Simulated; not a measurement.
Run report: CeThO4, geometry relaxation

CeThO4 (P4/mmm, 6 atoms in the cell), computed with DFT PBE, scalar-relativistic, plane waves, PAW, no spin polarisation.

The structure derives from a Materials Project entry. It belongs to a series of runs on one base structure; here: volume 14.198 Å³/atom.

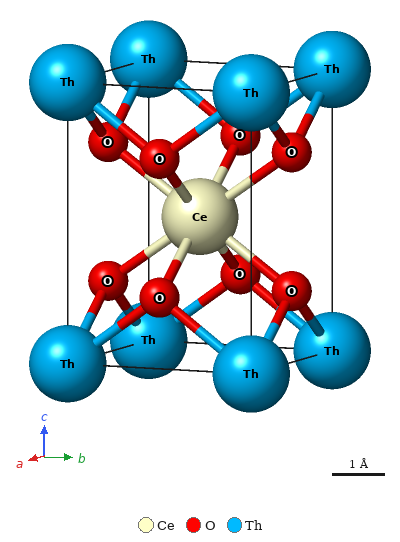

Figure 1. The input geometry (ball-and-stick view of the cell of the calculation, seen slightly off an axis). Near neighbours in the crystal (not all of them lie inside the picture): Ce has 8 O at 2.39 Å; O has 2 Ce at 2.39 Å and 2 Th at 2.41 Å; Th has 8 O at 2.41 Å.

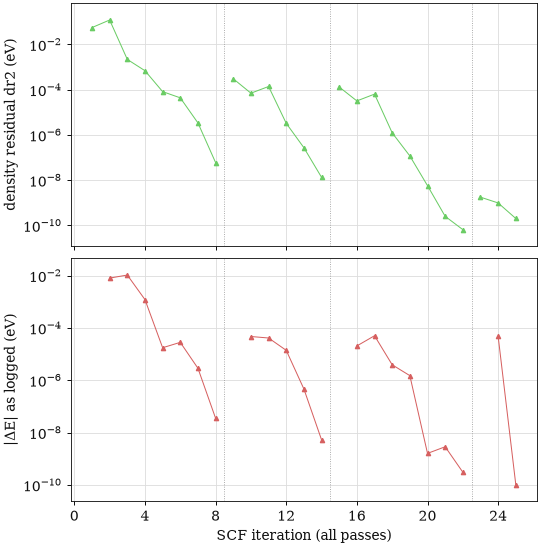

Figure 2. Convergence of the self-consistent field: density residual dr2 and size of the energy change against the SCF iteration. The dotted lines part the SCF passes of the relaxation: geometry steps, rejected trials and re-solves on a re-selected basis. The passes take 8, 6, 8 and 3 iterations.

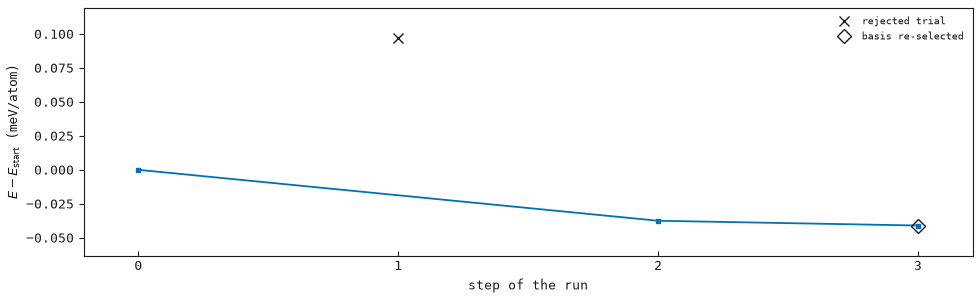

Figure 3. Progress of the relaxation, step by step (the first geometry is step 0 here and step 1 in the log). After 2 geometry steps the energy has fallen by next to nothing (0.0 meV per atom). Largest force component: 0.046 eV/Å at the start, under 0.0001 eV/Å at the end. The pressure goes from 0.05 to 0.01 GPa. The line search rejected the trial step at point 1 (counted from 0) and went back. The atoms keep their places (all moves are under 0.005 Å). The cell doesn't change. The space group stays P4/mmm (No. 123). A last SCF at the same geometry on a re-selected plane-wave basis shifts the energy by next to nothing (0.0 meV per atom). (Atoms are counted from 1 in the order of the input.)

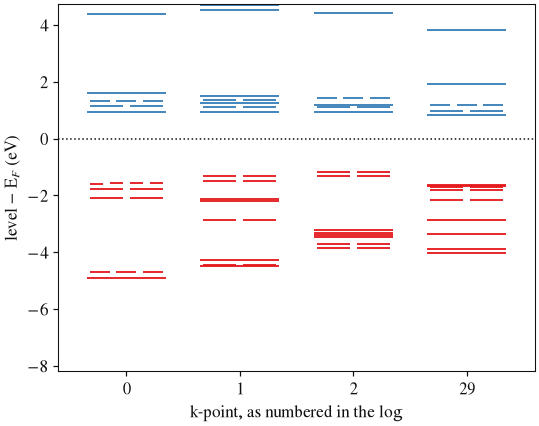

Figure 4. Kohn–Sham levels near the Fermi level (dotted) at the few k-points that the log prints; levels within 0.02 eV of each other stand side by side. Among these points the highest filled and lowest empty levels are 2.01 eV apart; the gap on the full mesh, 1.67 eV, has an edge at a point that isn't printed.

These pictures come from the run below.

**The input**
```yaml
crystal:
  lattice:
    - [3.9206954473, 0.0, 0.0]
    - [0.0, 3.9206954473, 0.0]
    - [0.0, 0.0, 5.5416769165]
  atoms:
    - { symbol: Ce, position: [0.5, 0.5, 0.5] }
    - { symbol: O, position: [0.0, 0.5, 0.7467282374] }
    - { symbol: O, position: [0.5, 0.0, 0.2532717626] }
    - { symbol: O, position: [0.0, 0.5, 0.2532717626] }
    - { symbol: O, position: [0.5, 0.0, 0.7467282374] }
    - { symbol: Th, position: [0.0, 0.0, 0.0] }
basis:
  ecutwfc: 420
  ecutrho_ratio: 4
kpoints:
  mp_grid: { grid: [6, 6, 4] }
hamiltonian:
  xc: pbe
scf:
  occupations: { method: gaussian, width: 0.05 }
output:
  forces: true
  stress: true
  eigenvalues: true
relax:
  f_tol: 0.01
  max_steps: 40
  cell: { stress_tol: 0.1, fix: [volume] }
```

Launch command:
```bash
dft run input.yaml --threads 8 --pin off --max-ram 12288MiB --backend cpu --events-out ev --progress --plain --runs-dir out
```

**What the program printed**
```
band count auto-derived: 34 (N_el = 48.0; filled up to band 24; 30 by the electrons, moments and atoms)
Engine: dft, aarch64-unknown-linux-gnu
Pseudopotentials: kind: paw
Pseudopotential: Ce, paw, valence charge 12, recommended cutoff 420 eV (normal), Ce.paw
Pseudopotential: O, paw, valence charge 6, recommended cutoff 420 eV (normal), O.paw
Pseudopotential: Th, paw, valence charge 12, recommended cutoff 420 eV (normal), Th.paw
Functional definition: PBE
  parameter kappa = 0.804
  parameter beta = 0.06672455060314922
  exchange = pbe_x(kappa = kappa, mu = beta*pi^2/3)
  correlation = pbe_c(beta = beta)
Crystal: 6 atoms, lattice volume = 85.186 Å³
Basis set: ecut = 420 eV, 1675 PW (Γ), exchange–correlation on 54×54×80 points (8 copies of the dense FFT grid, shifted against one another)
Bands: 34, of which v1, the nominal top of the filled ones, is band 24 counted from 1 (23 counted from 0)
Symmetry: 16 space group operations
Space group: P4/mmm (ITA 123), of the structure as read, at distance tolerance 4.4e-5 Å
k-points: 30 of 144
Non-local potential: Ce, projectors of the file, l = 0: 3, l = 1: 2, l = 2: 2, l = 3: 3
Non-local potential: O, projectors of the file, l = 0: 2, l = 1: 2, l = 2: 1
Non-local potential: Th, projectors of the file, l = 0: 3, l = 1: 2, l = 2: 2, l = 3: 3
PAW form: soft (Blöchl's): semilocal exchange-correlation on the pseudo side does not see the compensation charge
PAW one-centre angular grid: Ce, 590 points (default); XC on 64 Gauss nodes
PAW one-centre angular grid: O, 110 points (default); XC on 64 Gauss nodes
PAW one-centre angular grid: Th, 590 points (default); XC on 64 Gauss nodes
Initial density: superposition of atomic densities (neutral atoms: chi_scale 0, normalization atom), corrected by the library's trained network
Initial wavefunctions: pseudopotential atomic-orbital guess
Functional: x = pbe(κ = 0.804, μ = 0.2195149727645171), c = pbe(β = 0.06672455060314922)
SCF iter   1: F=—  HF=-22091.027987 eV  |F-HF|=—  |Δ(HF+E_count)|=         —  Δρ=7.52e-3  dr2=5.60e-2  ethr=1.77e-3  ⟨swp⟩=5.5  Hψ=4338  notcnv=0
preconditioner: auto → Resta (q_TF=auto, 2.480 Å⁻¹)  ε∞=6.8  [insulator: Δε(μ)=1.843 eV  Ē_g=11.055 eV  σ=0.050 eV  W_gap=1.00  n_scr=20 (ndim 8)  ℏωp=26.7 eV  f_vac=0.035  D(μ)=0.00/eV (n_scr^D=0)  ε∞_Penn≈6.8]
SCF iter   2: F=—  HF=-22091.036032 eV  |F-HF|=—  |Δ(HF+E_count)|=   8.04e-3  Δρ=1.08e-2  dr2=1.21e-1  ethr=1.17e-4  ⟨swp⟩=2.9  Hψ=2316  notcnv=0  defer=86
SCF iter   3: F=—  HF=-22091.025557 eV  |F-HF|=—  |Δ(HF+E_count)|=   1.05e-2  Δρ=1.90e-3  dr2=2.19e-3  ethr=1.17e-4  ⟨swp⟩=3.3  Hψ=1741  notcnv=0  defer=86
SCF iter   4: F=—  HF=-22091.026767 eV  |F-HF|=—  |Δ(HF+E_count)|=   1.21e-3  Δρ=8.73e-4  dr2=6.93e-4  ethr=4.56e-6  ⟨swp⟩=2.1  Hψ=1495  notcnv=0  defer=86
SCF iter   5: F=—  HF=-22091.026785 eV  |F-HF|=—  |Δ(HF+E_count)|=   1.75e-5  Δρ=2.73e-4  dr2=8.23e-5  ethr=1.44e-6  ⟨swp⟩=1.1  Hψ=977  notcnv=0  defer=86
SCF iter   6: F=—  HF=-22091.026756 eV  |F-HF|=—  |Δ(HF+E_count)|=   2.81e-5  Δρ=2.03e-4  dr2=4.38e-5  ethr=1.71e-7  ⟨swp⟩=2.5  Hψ=1568  notcnv=0  defer=86
SCF iter   7: F=—  HF=-22091.026754 eV  |F-HF|=—  |Δ(HF+E_count)|=   2.87e-6  Δρ=5.50e-5  dr2=3.40e-6  ethr=9.13e-8  ⟨swp⟩=1.0  Hψ=931  notcnv=0  defer=86
SCF iter   8: F=-22091.026754 eV  HF=-22091.026754 eV  |F-HF|=2.26e-9  |Δ(HF+E_count)|=   3.51e-8  Δρ=6.69e-6  dr2=6.00e-8  ethr=2.08e-10  ⟨swp⟩=9.9  Hψ=4884  notcnv=0
SCF 1 converged in 8 iterations: F = -22091.026754 eV  dr2 = 6.00e-8
  greatest PAW one-centre occupation: 0.987 electrons in one spin orbital (limit 2), on the Ce atom at site 0 (counted from 0), in its partial waves of l = 0
relax step   1: F+E_penalty+E_count = -22091.02675357 eV  Δ(F+E_penalty+E_count) = +0.000e0 eV  max|allowed force component| = 4.603e-2 eV/Å  Δτ_max = 0.0000 Å  P = +0.047 GPa  Ω = 85.186 Å³  fix = [volume]  reactions: volume +0.047 GPa  (8 SCF iters, dr2 threshold 1.00e-7 eV, accepted)
Initial density: handed on by an earlier stage of this run
Initial wavefunctions: those handed on with the density
iter 1 solved again at ethr=6.32e-7 eV; its pass at ethr=3.10e-3 eV (dr2=3.03e-4 eV) is discarded
SCF iter   1: F=—  HF=-22091.026273 eV  |F-HF|=—  |Δ(HF+E_count)|=         —  Δρ=4.64e-4  dr2=3.05e-4  ethr=6.32e-7  ⟨swp⟩=1.5  Hψ=4727  notcnv=0  defer=1
preconditioner: auto → Resta (q_TF=auto, 2.480 Å⁻¹)  ε∞=6.9  [insulator: Δε(μ)=1.676 eV  Ē_g=10.970 eV  σ=0.050 eV  W_gap=1.00  n_scr=20 (ndim 8)  ℏωp=26.7 eV  f_vac=0.037  D(μ)=0.00/eV (n_scr^D=0)  ε∞_Penn≈6.9]
SCF iter   2: F=—  HF=-22091.026226 eV  |F-HF|=—  |Δ(HF+E_count)|=   4.70e-5  Δρ=3.26e-4  dr2=7.04e-5  ethr=6.32e-7  ⟨swp⟩=2.3  Hψ=1338  notcnv=0
SCF iter   3: F=—  HF=-22091.026184 eV  |F-HF|=—  |Δ(HF+E_count)|=   4.12e-5  Δρ=3.27e-4  dr2=1.39e-4  ethr=1.47e-7  ⟨swp⟩=2.0  Hψ=1703  notcnv=0
SCF iter   4: F=—  HF=-22091.026171 eV  |F-HF|=—  |Δ(HF+E_count)|=   1.39e-5  Δρ=6.88e-5  dr2=3.27e-6  ethr=1.47e-7  ⟨swp⟩=2.1  Hψ=1265  notcnv=0
SCF iter   5: F=—  HF=-22091.026170 eV  |F-HF|=—  |Δ(HF+E_count)|=   4.63e-7  Δρ=1.80e-5  dr2=2.73e-7  ethr=6.81e-9  ⟨swp⟩=2.0  Hψ=1400  notcnv=0
SCF iter   6: F=-22091.026170 eV  HF=-22091.026170 eV  |F-HF|=2.07e-9  |Δ(HF+E_count)|=   5.28e-9  Δρ=3.90e-6  dr2=1.34e-8  ethr=2.76e-10  ⟨swp⟩=6.7  Hψ=4254  notcnv=0
SCF 2 converged in 6 iterations: F = -22091.026170 eV  dr2 = 1.34e-8
relax step   2: F+E_penalty+E_count = -22091.02617004 eV  Δ(F+E_penalty+E_count) = +5.835e-4 eV  max|allowed force component| = 8.723e-2 eV/Å  Δτ_max = 0.0071 Å  P = -0.044 GPa  Ω = 85.186 Å³  energy of the carried Pulay correction = +9.654e-17 eV  fix = [volume]  (6 SCF iters, dr2 threshold 1.32e-7 eV, rejected (line search))
iter 1 solved again at ethr=2.72e-7 eV; its pass at ethr=3.10e-3 eV (dr2=1.31e-4 eV) is discarded
SCF iter   1: F=—  HF=-22091.027056 eV  |F-HF|=—  |Δ(HF+E_count)|=         —  Δρ=3.05e-4  dr2=1.32e-4  ethr=2.72e-7  ⟨swp⟩=1.3  Hψ=4727  notcnv=0
preconditioner: auto → Resta (q_TF=auto, 2.480 Å⁻¹)  ε∞=6.9  [insulator: Δε(μ)=1.674 eV  Ē_g=10.964 eV  σ=0.050 eV  W_gap=1.00  n_scr=20 (ndim 8)  ℏωp=26.7 eV  f_vac=0.037  D(μ)=0.00/eV (n_scr^D=0)  ε∞_Penn≈6.9]
SCF iter   2: F=—  HF=-22091.027035 eV  |F-HF|=—  |Δ(HF+E_count)|=   2.05e-5  Δρ=2.21e-4  dr2=3.20e-5  ethr=2.72e-7  ⟨swp⟩=2.3  Hψ=1349  notcnv=0
SCF iter   3: F=—  HF=-22091.026985 eV  |F-HF|=—  |Δ(HF+E_count)|=   5.03e-5  Δρ=2.22e-4  dr2=6.40e-5  ethr=6.67e-8  ⟨swp⟩=2.0  Hψ=1704  notcnv=0
SCF iter   4: F=—  HF=-22091.026981 eV  |F-HF|=—  |Δ(HF+E_count)|=   3.90e-6  Δρ=4.31e-5  dr2=1.24e-6  ethr=6.67e-8  ⟨swp⟩=2.1  Hψ=1252  notcnv=0
SCF iter   5: F=—  HF=-22091.026979 eV  |F-HF|=—  |Δ(HF+E_count)|=   1.50e-6  Δρ=1.19e-5  dr2=1.18e-7  ethr=2.59e-9  ⟨swp⟩=2.0  Hψ=1427  notcnv=0
SCF iter   6: F=—  HF=-22091.026979 eV  |F-HF|=—  |Δ(HF+E_count)|=   1.60e-9  Δρ=2.53e-6  dr2=5.73e-9  ethr=2.46e-10  ⟨swp⟩=2.3  Hψ=1532  notcnv=0
SCF iter   7: F=—  HF=-22091.026979 eV  |F-HF|=—  |Δ(HF+E_count)|=   2.87e-9  Δρ=4.35e-7  dr2=2.53e-10  ethr=1.19e-11  ⟨swp⟩=2.4  Hψ=1590  notcnv=0
SCF iter   8: F=-22091.026979 eV  HF=-22091.026979 eV  |F-HF|=3.64e-12  |Δ(HF+E_count)|=  3.06e-10  Δρ=2.20e-7  dr2=6.53e-11  ethr=1.00e-12  ⟨swp⟩=5.1  Hψ=3496  notcnv=0
SCF 3 converged in 8 iterations: F = -22091.026979 eV  dr2 = 6.53e-11
relax step   3: F+E_penalty+E_count = -22091.02697935 eV  Δ(F+E_penalty+E_count) = -2.258e-4 eV  max|allowed force component| = 3.173e-5 eV/Å  Δτ_max = 0.0024 Å  P = +0.014 GPa  Ω = 85.186 Å³  energy of the carried Pulay correction = -1.931e-16 eV  fix = [volume]  reactions: volume +0.014 GPa  (8 SCF iters, accepted)
Initial wavefunctions: pseudopotential atomic-orbital guess (no wavefunctions were taken with the density)
iter 1 solved again at ethr=9.26e-8 eV; its pass at ethr=3.10e-3 eV (dr2=4.44e-5 eV) is discarded
SCF iter   1: F=—  HF=-22091.027047 eV  |F-HF|=—  |Δ(HF+E_count)|=         —  Δρ=2.56e-6  dr2=1.78e-9  ethr=9.26e-8  ⟨swp⟩=3.3  Hψ=7334  notcnv=0
eigensolver tolerance schedule: the retry pair's looser diagonalisation over-reported the residual by 24919.01 of it (diagonalisation noise at 2.91 of the residual, at the tolerance the schedule requests for it); recorded, not acted on — ethr = c·dr2/N_el stays at c = 1.0e-1
preconditioner: auto → Resta (q_TF=auto, 2.480 Å⁻¹)  ε∞=6.9  [insulator: Δε(μ)=1.670 eV  Ē_g=10.964 eV  σ=0.050 eV  W_gap=1.00  n_scr=20 (ndim 8)  ℏωp=26.7 eV  f_vac=0.037  D(μ)=0.00/eV (n_scr^D=0)  ε∞_Penn≈6.9]
SCF iter   2: F=—  HF=-22091.027000 eV  |F-HF|=—  |Δ(HF+E_count)|=   4.72e-5  Δρ=1.51e-6  dr2=9.87e-10  ethr=3.72e-12  ⟨swp⟩=4.1  Hψ=2937  notcnv=0
SCF iter   3: F=-22091.027000 eV  HF=-22091.027000 eV  |F-HF|=2.36e-10  |Δ(HF+E_count)|=  1.02e-10  Δρ=8.66e-7  dr2=2.03e-10  ethr=1.00e-12  ⟨swp⟩=6.4  Hψ=4549  notcnv=0
SCF 4 converged in 3 iterations: F = -22091.027000 eV  dr2 = 2.03e-10
relax step   4: F+E_penalty+E_count = -22091.02699986 eV  Δ(F+E_penalty+E_count) = -2.051e-5 eV  max|allowed force component| = 3.192e-5 eV/Å  Δτ_max = 0.0000 Å  P = +0.014 GPa  Ω = 85.186 Å³  fix = [volume]  reactions: volume +0.014 GPa  stress off target by 5.33e-3 GPa on what of the cell is left free  SCF on the basis re-selected at this cell (its energy is not comparable with the rows above)  (3 SCF iters)
basis re-selected at this cell: Δ(F+E_penalty+E_count) = -2.051e-5 eV, ΔP = -0.000 GPa vs the last step (what re-selecting the basis moved, of the pressure what is left beyond the Pulay correction that the steps carried, after the strain that the cell walked since its last selection, with what the two solves' SCF thresholds leave and, on support functions, any second-order correction that the steps lacked; it is no measure of the basis error at this ecutwfc). This SCF's stress stands 5.33e-3 GPa from its target on what of the cell is left free (relax.cell.stress_tol is 1.00e-1 GPa) and its largest allowed force component is 3.19e-5 eV/Å (relax.f_tol is 1.00e-2 eV/Å): within both
SCF converged after 3 iterations
Free energy (F): -22091.027000 eV
Harris-Foulkes:  -22091.027000 eV  (|F-HF|=2.36e-10)
Internal energy: -22091.027000 eV  (E = F + TS)
E sigma→0 (E₀):  -22091.027000 eV
Fermi energy:    12.017661 eV
--- Per-component energies (eV) ---
  E_band       = 51.312748
  E_kinetic    = 1317.617122
  E_local      = -1910.451516  (includes V_loc(G=0)·N_el)
  E_nonlocal   = 286.539747
  E_hartree    = 659.700713
  E_xc         = -918.161659
  E_vxc        = -815.633609  (∫ρ·V_xc dr)
  E_paw        = -18150.579018  (= ΣΔE_a)
  E_vpaw       = -146.170466  (= ΣTr[D̂ρ^β])
  E_aug_tail   = 0.009683  (compensation charges beyond the density's cutoff)
  E_ewald      = -3375.702073
  E_smearing   = -0.000000  (= −TS)
  E_closure    = -0.000000  (closes the sum)
  Σ components = -22091.027000   (vs F -22091.027000, Δ=0.00e0)
--- Forces (eV/Å), atoms counted from 1 ---
  atom   1  Ce     0.00000000    -0.00000000     0.00000000
  atom   2  O      0.00000000     0.00000000    -0.00003192
  atom   3  O      0.00000000     0.00000000     0.00003192
  atom   4  O     -0.00000000    -0.00000000     0.00003192
  atom   5  O     -0.00000000    -0.00000000    -0.00003192
  atom   6  Th     0.00000000     0.00000000     0.00000000
  max |Σ_I F_I| component: 5.55e-17 eV/Å
--- Stress (GPa, compression-positive) ---
        0.011440       0.000000       0.000000
        0.000000       0.011440       0.000000
        0.000000       0.000000       0.019442
  P = ⅓ Tr σ = 0.0141 GPa (0.141 kbar)
--- Band table (eV; the first three rows and the last of 30) ---
  k-point 0: bands = ["-25.1461", "-21.4070", "-7.4662", "-5.3175", "-4.9982", "-4.3497", "-4.1253", "-4.1253", "-3.4154", "-3.1033", "-3.1033", "-0.3018", "7.1293", "7.3336", "7.3393", "7.3393", "9.9373", "9.9373", "10.2407", "10.2407", "10.4326", "10.4429", "10.4429", "10.4456", "12.9626", "13.1650", "13.1650", "13.3475", "13.3475", "13.3546", "13.6143", "16.4190", "16.7961", "17.0717"]
  k-point 1: bands = ["-25.1454", "-21.4088", "-7.2624", "-5.8679", "-4.9122", "-4.4543", "-4.0884", "-4.0884", "-3.1531", "-3.1531", "-2.8057", "-0.6081", "7.5328", "7.5815", "7.5815", "7.7292", "9.1569", "9.1569", "9.8286", "9.9020", "10.5428", "10.5428", "10.7199", "10.7199", "12.9616", "13.1429", "13.1429", "13.2674", "13.3941", "13.3941", "13.5190", "16.5489", "16.7046", "17.1586"]
  k-point 2: bands = ["-25.1447", "-21.4107", "-6.7271", "-6.6423", "-4.7094", "-4.6754", "-4.0473", "-4.0473", "-3.2069", "-3.2069", "-2.1193", "-1.0969", "8.1691", "8.1691", "8.3239", "8.3239", "8.5397", "8.6253", "8.7082", "8.7879", "10.7034", "10.7034", "10.8394", "10.8394", "12.9607", "13.1220", "13.1220", "13.2094", "13.4462", "13.4462", "13.4478", "16.4334", "17.0968", "17.0968"]
  k-point 29: bands = ["-25.0635", "-21.3060", "-6.7268", "-6.7268", "-6.6500", "-6.6500", "-4.3282", "-3.5379", "-2.1242", "-2.1242", "-1.3032", "-1.3032", "7.9801", "8.1170", "8.6562", "9.1642", "9.8554", "9.8554", "10.2189", "10.2189", "10.3091", "10.3143", "10.3426", "10.3748", "12.8523", "12.9773", "12.9773", "13.2074", "13.2074", "13.2188", "13.9264", "15.8409", "16.7908", "16.7908"]
--- Relaxed structure (3 steps of the walk, 2 accepted, 1 SCFs on fresh bases) ---
  F+E_penalty+E_count = -22091.02699986 eV   max|allowed force component| = 3.192e-5 eV/Å   (the final SCF, on the basis selected at the relaxed cell)
  cell:  # Å, volume = 85.1858 Å³
    - [3.920780699035593, 1.0725753331437827e-35, 3.432241066060105e-34]
    - [1.0725753331437827e-35, 3.920780699035593, -8.580602665150262e-35]
    - [4.851274816754022e-34, -1.2128187041885054e-34, 5.541435927536195]
  atoms:
    - { symbol: Ce, position: [0.49999999999999994, 0.49999999999999994, 0.49999999999999994] }
    - { symbol: O, position: [-1.7755211133176605e-35, 0.49999999999999994, 0.7462865822664214] }
    - { symbol: O, position: [0.49999999999999994, -1.3363823550460978e-51, 0.25371341773357853] }
    - { symbol: O, position: [3.136694003297768e-35, 0.49999999999999994, 0.25371341773357853] }
    - { symbol: O, position: [0.49999999999999994, -2.6727647100921956e-51, 0.7462865822664214] }
    - { symbol: Th, position: [1.1285142638513476e-35, 5.996356343524695e-38, 1.3043009529688982e-20] }
```

**Trajectory as extended XYZ (Å, eV, eV/Å), 4 frames, from step=1 to step=4**
```
6
Lattice="3.9207 0.0000 0.0000 0.0000 3.9207 0.0000 0.0000 0.0000 5.5417" Properties=species:S:1:pos:R:3:forces:R:3 step=1 energy=-22091.02675 pressure_GPa=0.05
Ce    1.9603    1.9603    2.7708    0.0000   0.0000   0.0000
O     0.0000    1.9603    4.1381    0.0000   0.0000  -0.0460
O     1.9603    0.0000    1.4036    0.0000   0.0000   0.0460
O     0.0000    1.9603    1.4036    0.0000   0.0000   0.0460
O     1.9603    0.0000    4.1381    0.0000   0.0000  -0.0460
Th    0.0000    0.0000    0.0000    0.0000   0.0000   0.0000
6
Lattice="3.9209 0.0000 0.0000 0.0000 3.9209 0.0000 0.0000 0.0000 5.5412" Properties=species:S:1:pos:R:3:forces:R:3 step=2 energy=-22091.02617 pressure_GPa=-0.04 accepted=F
Ce    1.9604    1.9604    2.7706    0.0000   0.0000   0.0000
O     0.0000    1.9604    4.1307    0.0000   0.0000   0.0872
O     1.9604    0.0000    1.4105    0.0000   0.0000  -0.0872
O     0.0000    1.9604    1.4105    0.0000   0.0000  -0.0872
O     1.9604    0.0000    4.1307    0.0000   0.0000   0.0872
Th    0.0000    0.0000    0.0000    0.0000   0.0000   0.0000
6
Lattice="3.9208 0.0000 0.0000 0.0000 3.9208 0.0000 0.0000 0.0000 5.5414" Properties=species:S:1:pos:R:3:forces:R:3 step=3 energy=-22091.02698 pressure_GPa=0.01
Ce    1.9604    1.9604    2.7707    0.0000   0.0000   0.0000
O     0.0000    1.9604    4.1355    0.0000   0.0000   0.0000
O     1.9604    0.0000    1.4059    0.0000   0.0000   0.0000
O     0.0000    1.9604    1.4059    0.0000   0.0000   0.0000
O     1.9604    0.0000    4.1355    0.0000   0.0000   0.0000
Th    0.0000    0.0000    0.0000    0.0000   0.0000   0.0000
6
Lattice="3.9208 0.0000 0.0000 0.0000 3.9208 0.0000 0.0000 0.0000 5.5414" Properties=species:S:1:pos:R:3:forces:R:3 step=4 energy=-22091.02700 pressure_GPa=0.01
Ce    1.9604    1.9604    2.7707    0.0000   0.0000   0.0000
O     0.0000    1.9604    4.1355    0.0000   0.0000   0.0000
O     1.9604    0.0000    1.4059    0.0000   0.0000   0.0000
O     0.0000    1.9604    1.4059    0.0000   0.0000   0.0000
O     1.9604    0.0000    4.1355    0.0000   0.0000   0.0000
Th    0.0000    0.0000    0.0000    0.0000   0.0000   0.0000
```

**Results in brief**

- outcome: converged
- space group (tolerance 0.01 Å): P4/mmm (123)
- electrons treated: 48
- free energy: −22091.0270 eV
- Fermi energy: 12.018 eV
- gap on the k-point mesh: 1.67 eV
- pressure: 0.01 GPa
- final volume: 85.19 Å³
- largest force (length of the vector) at the end: under 0.001 eV/Å
- final cell: a = 3.921 Å, b = 3.921 Å, c = 5.541 Å, α = 90.00°, β = 90.00°, γ = 90.00°
- hardware: 8 threads of Arm Neoverse N1, 98 GiB of memory available, shared host
- wall time: 8.1 s (CPU time 55 s)
- peak memory: 0.57 GiB

**Remarks**

Spin–orbit coupling is left out, which matters for Th.
